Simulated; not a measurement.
# Thermal expansion of BAs

BAs (space group F4̄3m, No. 216); a = 4.819 Å. Computed with PBE phonons from Quantum ESPRESSO in the quasi-harmonic approximation.

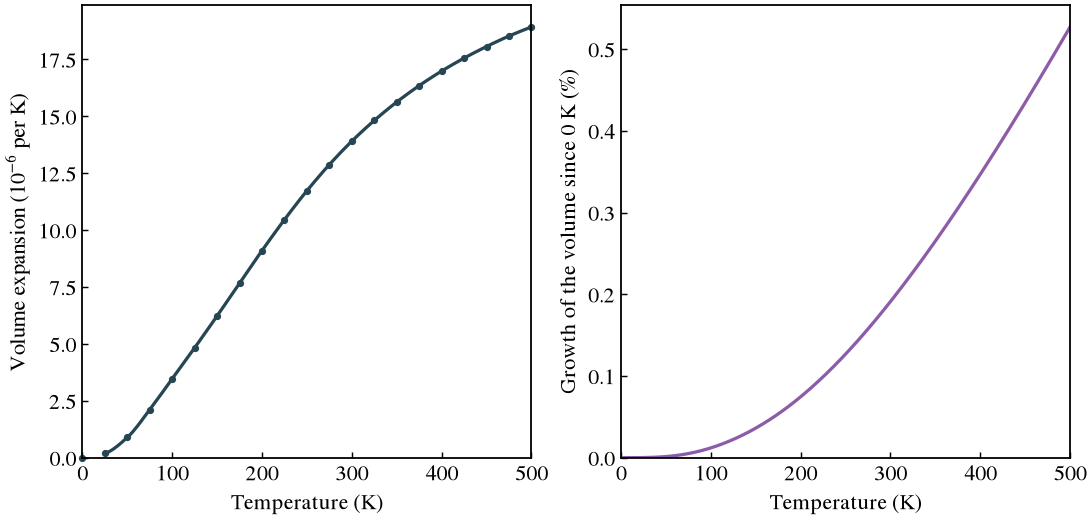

At 300 K the volume grows by 13.9 × 10⁻⁶ per kelvin, which is 4.6 × 10⁻⁶ for a length. From 0 to 500 K the volume grows by 0.53 % in all. The quasi-harmonic approximation behind this lets the phonons depend on the volume and on nothing else, which fails near melting.

Measured cost of this study's runs, whether or not they are used above (PBE, BAs, cutoff 40 Ry), on shared hosts:

| program | run | atoms | k-mesh | supercell | hardware | runs | wall time |
| --- | --- | --- | --- | --- | --- | --- | --- |
| Quantum ESPRESSO's pw.x | SCF | 2 | 6×6×6 | – | 8 MPI ranks of Arm Neoverse V1 | 1 | 1.2 s |
| Quantum ESPRESSO's pw.x | cell relaxation | 2 | 10×10×10 | – | 8 MPI ranks of Arm Neoverse V1 | 1 | 4.9 s |
| Quantum ESPRESSO's pw.x | SCF | 2 | 12×12×12 | – | 8 MPI ranks of Arm Neoverse V1 | 6 | 2.2 to 2.9 s each |
| Quantum ESPRESSO's ph.x | phonons by linear response | 2 | 12×12×12 | – | 8 MPI ranks of Arm Neoverse V1 | 6 | 19 to 29 s each |
| Quantum ESPRESSO's pw.x | SCF | 54 in the unit cell | 3×3×3 | 3×3×3 | 4 MPI ranks of Arm Neoverse V1 | 7 | 14 to 16 min each |

Each time is that of one step. Some steps read the files of earlier runs, which need not all be listed here.

[This study's Quantum ESPRESSO runs used version 7.5.]
